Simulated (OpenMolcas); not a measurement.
Multiconfigurational calculation, with input and output: Cr³⁺

System: Cr³⁺, among 6 point charges of −2 e at 2.09 Å, octahedron (Oh), whose field is part of the energies.
Method: state-averaged CASSCF, active space 3 electrons in the shell 3d, basis ANO-RCC-VDZP, DKH2 scalar Hamiltonian, spin-orbit coupling by RASSI with atomic mean-field integrals (OpenMolcas).

**Input**
```
&GATEWAY
Coord
1

Cr 0.0 0.0 0.0
Basis=ANO-RCC-VDZP
Group=XYZ
NoMove
AngMom=0.0 0.0 0.0
AMFI
XField
3 Angstrom 0
2.090000 0.000000 0.000000 -2.000000
0.000000 2.090000 0.000000 -2.000000
0.000000 0.000000 2.090000 -2.000000
&SEWARD
&RASSCF
FileOrb=start.orb
Symmetry=1
Spin=4
nActEl=3 0 0
Inactive=3 6
Ras2=5 0
CIRoot=10 10 1
SDav=10
CIMx=300
Iter=120 100
PrWF=0.3
OrbListing=Nothing
MaxOrb=0
>>> COPY $Project.JobIph JOB001
&RASSCF
FileOrb=start.orb
Symmetry=1
Spin=2
nActEl=3 0 0
Inactive=3 6
Ras2=5 0
CIRoot=40 40 1
SDav=40
CIMx=300
Iter=120 100
PrWF=0.3
OrbListing=Nothing
MaxOrb=0
>>> COPY $Project.JobIph JOB002
&RASSI
NrOfJobIphs=2 10 40
1 2 3 4 5 6 7 8 9 10
1 2 3 4 5 6 7 8 9 10 11 12 13 14 15 16 17 18 19 20 21 22 23 24 25 26 27
28 29 30 31 32 33 34 35 36 37 38 39 40
IphNames
JOB001
JOB002
EJob
SpinOrbit
DIPRint=1.0
SOCoupling=1000.0
Subsets=2
Property=9
'ANGMOM' 1 'ANGMOM' 2 'ANGMOM' 3 'MLTPL  1' 1 'MLTPL  1' 2 'MLTPL  1' 3
'AMFI' 1 'AMFI' 2 'AMFI' 3
SOProperty=3
'ANGMOM' 1 'ANGMOM' 2 'ANGMOM' 3
```

The file start.orb holds starting orbitals from an earlier step. A driver script formed the levels outside the program, from RASSI's spin-orbit matrix and the active-space energies, averaged over the components of each term or state.

Hardware: 1 thread of Arm Neoverse V1, 24 GiB of memory available, shared host.

Launched with:
```bash
OMP_NUM_THREADS=1 MOLCAS_MEM=1689 MOLCAS_PROJECT=a pymolcas a.inp > a.log  # once for each step of the input, in one work folder
```

**Log (extracts)**
```
--- SEWARD ---
Basis set label: CR.ANO-RCC...5S4P2D1F.

      Electronic valence basis set:
      ------------------
      Associated Effective Charge  24.000000 au
      Associated Actual Charge     24.000000 au
      Nuclear Model: Point charge

      Shell  nPrim  nBasis  Cartesian Spherical Contaminant
         s      21       5        X
         p      15       4        X
         d      10       2                 X
         f       6       1                 X
                  Relativistic Douglas-Kroll-Hess integrals:
                    - DKH order of Hamiltonian: 2
                    - DKH order of Properties : 0
                  Atomic mean-field integrals
--- RASSCF ---
Wave function specifications:
      -----------------------------

      Number of closed shell electrons          18
      Number of electrons in active shells       3
      Max number of holes in RAS1 space          0
      Max nr of electrons in RAS3 space          0
      Number of inactive orbitals                9
      Number of active orbitals                  5
      Number of secondary orbitals              20
      Spin quantum number                      1.5
      State symmetry                             1
Orbital specifications:
      -----------------------

      Symmetry species                           1   2
                                                ag  au
      Frozen orbitals                            0   0
      Inactive orbitals                          3   6
      Active orbitals                            5   0
      RAS1 orbitals                              0   0
      RAS2 orbitals                              5   0
      RAS3 orbitals                              0   0
      Secondary orbitals                         7  13
      Deleted orbitals                           0   0
      Number of basis functions                 15  19
      Number of CSFs                            10
      Number of root(s) required                10
      Iter CI   SX   CI       RASSCF       Energy    max ROT     max BLB   max BLB  Level Ln srch  Step   QN
          iter iter root      energy       change     param      element    value   shift minimum  type update
 Nr of preliminary CI iterations:   1
      Total energies have been shifted. Add                -1000.00 au
        1   1    6    0   -56.60901544    0.00E+00  -2.26E-01*   4  10 2 -3.81E-01*  0.10   0.00    SX    NO
        2   1    6    0   -56.83279993   -2.24E-01* -4.60E-02    6  12 2  2.08E-01*  0.39   0.00    SX    NO
        3   1    5    0   -56.85183188   -1.90E-02* -2.06E-02    4  10 2 -3.78E-02*  0.29   0.00    SX    NO
        4   1    5    0   -56.85348397   -1.65E-03*  6.01E-03    6  12 2  1.97E-02*  0.32   0.00    SX    NO
        5   1    5    0   -56.85369538   -2.11E-04*  1.80E-03    6  12 2 -5.68E-03*  0.31   0.75    QN   YES
        6   1    4    0   -56.85372427   -2.89E-05* -8.05E-05    3  10 1  1.67E-04*  0.31   1.01    QN   YES
        7   1    3    0   -56.85372432   -4.95E-08* -1.99E-05    3  10 1  4.94E-05   0.31   1.27    QN   YES
        8   1    3    0   -56.85372432   -2.62E-09   4.88E-07    6   9 2 -1.16E-06   0.31   1.00    QN   YES
      Convergence after  8 iterations
        9   1    3    0   -56.85372432   -1.59E-12   4.88E-07    6   9 2 -1.80E-07   0.31   1.00    QN   YES
      Natural orbitals and occupation numbers for root  1
      sym 1:   1.000000   1.000000   0.000000   1.000000   0.000000
      Natural orbitals and occupation numbers for root  2
      sym 1:   0.931907   0.068093   0.068093   1.000000   0.931907
      Natural orbitals and occupation numbers for root  3
      sym 1:   0.058451   1.000000   0.941549   0.941549   0.058451
::    RASSCF root number  1 Total energy:  -1056.89960149
::    RASSCF root number  2 Total energy:  -1056.88130055
::    RASSCF root number  3 Total energy:  -1056.88130055
::    RASSCF root number  4 Total energy:  -1056.88130055
::    RASSCF root number  5 Total energy:  -1056.86701830
::    RASSCF root number  6 Total energy:  -1056.86701830
::    RASSCF root number  7 Total energy:  -1056.86701830
::    RASSCF root number  8 Total energy:  -1056.79756173
::    RASSCF root number  9 Total energy:  -1056.79756173
::    RASSCF root number 10 Total energy:  -1056.79756173
--- RASSCF ---
Wave function specifications:
      -----------------------------

      Number of closed shell electrons          18
      Number of electrons in active shells       3
      Max number of holes in RAS1 space          0
      Max nr of electrons in RAS3 space          0
      Number of inactive orbitals                9
      Number of active orbitals                  5
      Number of secondary orbitals              20
      Spin quantum number                      0.5
      State symmetry                             1
Orbital specifications:
      -----------------------

      Symmetry species                           1   2
                                                ag  au
      Frozen orbitals                            0   0
      Inactive orbitals                          3   6
      Active orbitals                            5   0
      RAS1 orbitals                              0   0
      RAS2 orbitals                              5   0
      RAS3 orbitals                              0   0
      Secondary orbitals                         7  13
      Deleted orbitals                           0   0
      Number of basis functions                 15  19
      Number of CSFs                            40
      Number of root(s) required                40
      Iter CI   SX   CI       RASSCF       Energy    max ROT     max BLB   max BLB  Level Ln srch  Step   QN
          iter iter root      energy       change     param      element    value   shift minimum  type update
 Nr of preliminary CI iterations:   1
      Total energies have been shifted. Add                -1000.00 au
        1   1    3    0   -56.73837442    0.00E+00   1.30E-02    5  12 1 -1.04E-02*  0.31   0.00    SX    NO
        2   1    5    0   -56.73939834   -1.02E-03*  1.45E-03    5  10 2 -1.41E-02*  0.29   0.00    SX    NO
        3   1    5    0   -56.73948261   -8.43E-05* -1.30E-03    5  10 2  2.10E-03*  0.29   0.00    SX    NO
        4   1    5    0   -56.73949149   -8.88E-06*  2.85E-04    5  10 2 -1.46E-03*  0.29   0.00    SX    NO
        5   1    4    0   -56.73949256   -1.07E-06* -1.11E-04    5  10 2  3.88E-04*  0.29   0.75    QN   YES
        6   1    3    0   -56.73949272   -1.59E-07*  9.52E-06    3  10 1 -2.18E-05   0.29   1.02    QN   YES
        7   1    3    0   -56.73949272   -9.97E-10  -1.73E-06    3  10 1 -5.98E-06   0.29   1.22    QN   YES
      Convergence after  7 iterations
        8   1    3    0   -56.73949272   -3.98E-11  -1.73E-06    5   7 2  9.57E-08   0.29   1.22    QN   YES
      Natural orbitals and occupation numbers for root  1
      sym 1:   0.990392   0.894198   0.086751   0.913239   0.115420
      Natural orbitals and occupation numbers for root  2
      sym 1:   0.971021   0.874827   0.115420   0.951980   0.086751
      Natural orbitals and occupation numbers for root  3
      sym 1:   0.919266   0.908190   0.191387   0.838936   0.142221
::    RASSCF root number  1 Total energy:  -1056.81095349
::    RASSCF root number  2 Total energy:  -1056.81095349
::    RASSCF root number  3 Total energy:  -1056.80799997
::    RASSCF root number  4 Total energy:  -1056.80799997
::    RASSCF root number  5 Total energy:  -1056.80799997
::    RASSCF root number  6 Total energy:  -1056.80233808
::    RASSCF root number  7 Total energy:  -1056.79586333
::    RASSCF root number  8 Total energy:  -1056.79586333
::    RASSCF root number  9 Total energy:  -1056.79586333
::    RASSCF root number 10 Total energy:  -1056.78080265
::    RASSCF root number 11 Total energy:  -1056.78080265
::    RASSCF root number 12 Total energy:  -1056.78080265
::    RASSCF root number 13 Total energy:  -1056.78066364
::    RASSCF root number 14 Total energy:  -1056.78066364
::    RASSCF root number 15 Total energy:  -1056.78066364
::    RASSCF root number 16 Total energy:  -1056.77245006
::    RASSCF root number 17 Total energy:  -1056.77245006
::    RASSCF root number 18 Total energy:  -1056.76520110
::    RASSCF root number 19 Total energy:  -1056.76520110
::    RASSCF root number 20 Total energy:  -1056.76520110
::    RASSCF root number 21 Total energy:  -1056.76138356
::    RASSCF root number 22 Total energy:  -1056.76138356
::    RASSCF root number 23 Total energy:  -1056.76138356
::    RASSCF root number 24 Total energy:  -1056.75421430
::    RASSCF root number 25 Total energy:  -1056.75421430
::    RASSCF root number 26 Total energy:  -1056.75421430
::    RASSCF root number 27 Total energy:  -1056.74279637
::    RASSCF root number 28 Total energy:  -1056.74279637
::    RASSCF root number 29 Total energy:  -1056.69811356
::    RASSCF root number 30 Total energy:  -1056.69556787
--- RASSI ---
SPIN-FREE ENERGIES:
  (Shifted by EMIN (a.u.) =      -1056.8996014871)

 SF State       Relative EMIN(au)   Rel lowest level(eV)    D:o, cm**(-1)      L_eff

     1             0.0000000000        0.0000000000              0.0000         3.0
     2             0.0183009390        0.4979939195           4016.5918         3.0
     3             0.0183009390        0.4979939195           4016.5918         3.0
     4             0.0183009390        0.4979939195           4016.5918         3.0
     5             0.0325831915        0.8866338086           7151.1839         3.0
     6             0.0325831915        0.8866338086           7151.1839         3.0
     7             0.0325831915        0.8866338086           7151.1839         3.0
    11             0.0886479969        2.4122348838          19455.9864         4.0
    12             0.0886479969        2.4122348838          19455.9864         4.0
    13             0.0916015211        2.4926043713          20104.2101         4.1
    14             0.0916015211        2.4926043713          20104.2101         4.1
    15             0.0916015211        2.4926043713          20104.2101         4.1
    16             0.0972634054        2.6466720925          21346.8501         4.0
     8             0.1020397556        2.7766432031          22395.1378         1.0
     9             0.1020397556        2.7766432031          22395.1378         1.0
    10             0.1020397556        2.7766432031          22395.1378         1.0
    17             0.1037381593        2.8228591218          22767.8943         3.9
    18             0.1037381593        2.8228591218          22767.8943         3.9
    19             0.1037381593        2.8228591218          22767.8943         3.9
    20             0.1187988396        3.2326811092          26073.3315         3.8
    21             0.1187988396        3.2326811092          26073.3315         3.8
    22             0.1187988396        3.2326811092          26073.3315         3.8
    23             0.1189378484        3.2364637332          26103.8404         4.5
    24             0.1189378484        3.2364637332          26103.8404         4.5
    25             0.1189378484        3.2364637332          26103.8404         4.5
    26             0.1271514231        3.4599664857          27906.5117         4.0
    27             0.1271514231        3.4599664857          27906.5117         4.0
    28             0.1344003863        3.6572208221          29497.4752         3.7
    29             0.1344003863        3.6572208221          29497.4752         3.7
    30             0.1344003863        3.6572208221          29497.4752         3.7
    31             0.1382179268        3.7611013912          30335.3285         4.6
    32             0.1382179268        3.7611013912          30335.3285         4.6
    33             0.1382179268        3.7611013912          30335.3285         4.6
    34             0.1453871889        3.9561869518          31908.7997         3.1
    35             0.1453871889        3.9561869518          31908.7997         3.1
    36             0.1453871889        3.9561869518          31908.7997         3.1
    37             0.1568051144        4.2668845329          34414.7447         3.5
    38             0.1568051144        4.2668845329          34414.7447         3.5
    39             0.2014879302        5.4827658936          44221.4892         3.0
    40             0.2040336171        5.5520375617          44780.2029         3.0
Eigenvalues of complex Hamiltonian:
   -----------------------------------
  (Shifted by EMIN (a.u.) =      -1056.8996014871)

 SO State       Relative EMIN(au)   Rel lowest level(eV)    D:o, cm**(-1)     J-value

     1            -0.0002106279        0.0000000000              0.0000         2.6
     2            -0.0002106279        0.0000000000              0.0000         2.6
     3            -0.0002106279        0.0000000000              0.0000         2.7
     4            -0.0002106279        0.0000000000              0.0000         2.6
     5             0.0176823204        0.4868919259           3927.0482         2.5
     6             0.0176823204        0.4868919259           3927.0482         2.5
     7             0.0180420233        0.4966799426           4005.9939         2.6
     8             0.0180420233        0.4966799426           4005.9939         2.6
     9             0.0180420233        0.4966799426           4005.9939         2.8
    10             0.0180420233        0.4966799426           4005.9939         2.8
    11             0.0183662894        0.5055036709           4077.1621         2.9
    12             0.0183662894        0.5055036709           4077.1621         2.6
    13             0.0183662894        0.5055036709           4077.1621         2.8
    14             0.0183662894        0.5055036709           4077.1621         2.7
    15             0.0185732247        0.5111346691           4122.5791         2.9
    16             0.0185732247        0.5111346691           4122.5791         2.9
    17             0.0315884808        0.8652978280           6979.0977         2.3
    18             0.0315884808        0.8652978280           6979.0977         2.3
    19             0.0317820179        0.8705642407           7021.5741         2.5
    20             0.0317820179        0.8705642407           7021.5741         2.5
    21             0.0317820179        0.8705642407           7021.5741         2.6
    22             0.0317820179        0.8705642407           7021.5741         2.6
    23             0.0333260508        0.9125795176           7360.4502         2.8
    24             0.0333260508        0.9125795176           7360.4502         2.7
    25             0.0333260508        0.9125795176           7360.4502         3.5
    26             0.0333260508        0.9125795176           7360.4502         3.5
    27             0.0342221654        0.9369640388           7557.1246         3.5
    28             0.0342221654        0.9369640388           7557.1246         3.5
    29             0.0883787244        2.4106390811          19443.1154         2.8
    30             0.0883787244        2.4106390811          19443.1154         2.8
    31             0.0883787244        2.4106390811          19443.1154         3.4
    32             0.0883787244        2.4106390811          19443.1154         3.4
    33             0.0914751545        2.4948972379          20122.7033         3.1
    34             0.0914751545        2.4948972379          20122.7033         3.1
    35             0.0914751545        2.4948972379          20122.7033         3.9
    36             0.0914751545        2.4948972379          20122.7033         3.9
    37             0.0917528625        2.5024540585          20183.6532         3.0
    38             0.0917528625        2.5024540585          20183.6532         3.0
    39             0.0975945975        2.6614157651          21465.7658         3.4
    40             0.0975945975        2.6614157651          21465.7658         3.4
    41             0.1008367672        2.7496396972          22177.3398         0.5
Weights of the five most important spin-orbit-free states for each spin-orbit state.

 SO State  Total energy (au)           Spin-free states, spin, and weights
 -------------------------------------------------------------------------------------------------------
    1        -0.000211       1 1.5  0.9902    4 1.5  0.0034    3 1.5  0.0031    2 1.5  0.0030   18 0.5  0.0001
    2        -0.000211       1 1.5  0.9902    3 1.5  0.0036    4 1.5  0.0035    2 1.5  0.0023   19 0.5  0.0001
    3        -0.000211       1 1.5  0.9902    3 1.5  0.0046    2 1.5  0.0040    4 1.5  0.0008   17 0.5  0.0002
    4        -0.000211       1 1.5  0.9902    4 1.5  0.0049    2 1.5  0.0033    3 1.5  0.0013   18 0.5  0.0001
    5         0.017682       4 1.5  0.3323    2 1.5  0.3323    3 1.5  0.3323    7 1.5  0.0010    5 1.5  0.0010
    6         0.017682       3 1.5  0.3323    2 1.5  0.3323    4 1.5  0.3323    6 1.5  0.0010    7 1.5  0.0010
    7         0.018042       4 1.5  0.4387    2 1.5  0.2941    3 1.5  0.2447    1 1.5  0.0087    5 1.5  0.0061
    8         0.018042       4 1.5  0.4408    3 1.5  0.2725    2 1.5  0.2643    1 1.5  0.0087    5 1.5  0.0062
    9         0.018042       3 1.5  0.4066    2 1.5  0.3586    4 1.5  0.2124    1 1.5  0.0087    7 1.5  0.0057
   10         0.018042       2 1.5  0.3864    3 1.5  0.3796    4 1.5  0.2115    1 1.5  0.0087    7 1.5  0.0054
   11         0.018366       4 1.5  0.4392    2 1.5  0.2811    3 1.5  0.2652    7 1.5  0.0052    6 1.5  0.0047
   12         0.018366       3 1.5  0.3916    2 1.5  0.3763    4 1.5  0.2176    5 1.5  0.0057    6 1.5  0.0040
```

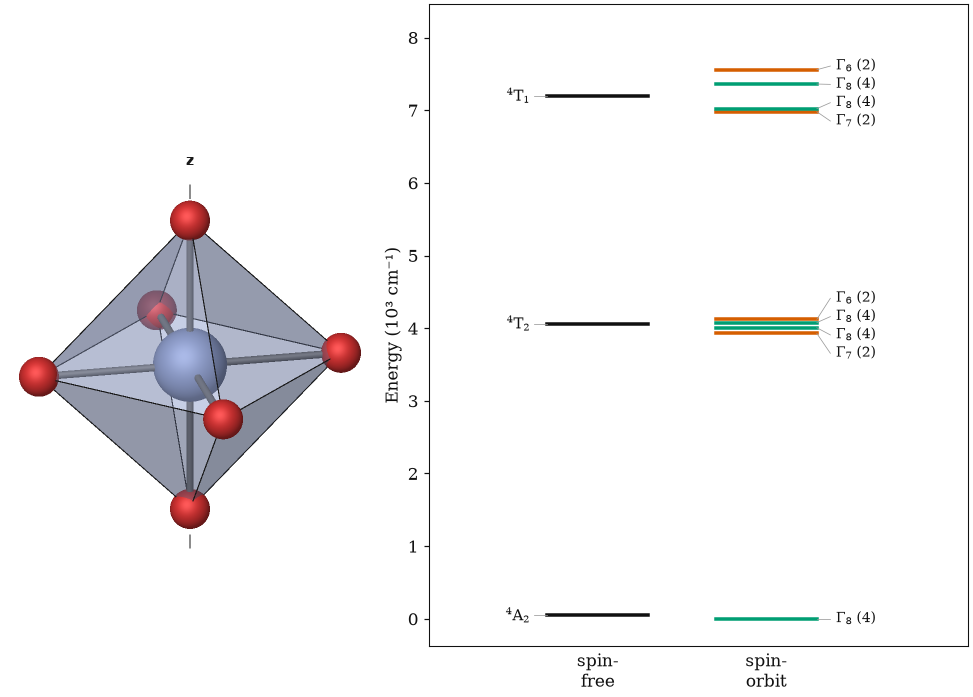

Figure 1. Cr³⁺ (3d³) among 6 point charges of −2 e at 2.09 Å, arranged as: octahedron (Oh), with its levels. Labels give the representation in O, Td, D4 or D3 as the site allows (double group for half-integer spin) where it could be assigned and, in brackets, the degeneracy; spin-free states, where drawn, share the zero of the spin-orbit levels. The ground level is Γ₈, 4-fold degenerate, 100 % from states of spin multiplicity 4. The next level lies at 3,930 cm⁻¹ (Γ₇). The lowest spin-free state is ⁴A₂, from the free-ion F term; of the same spin there follow at 4,020 cm⁻¹ (⁴T₂) and 7,150 cm⁻¹ (⁴T₁) above it.

**Key numbers**

- outcome: converged
- energy of the lowest spin-free term: −1056.89960 hartree
- energy of the lowest spin-orbit level: −1056.89981 hartree
- largest spread among components of a term: 0.0 cm⁻¹
- wall time: 10 s

**Notes**

Without dynamic correlation the splittings between terms come out too large, often by 20 to 50 %. Caveats: point charges lack covalency, field too small at true ligand charges.
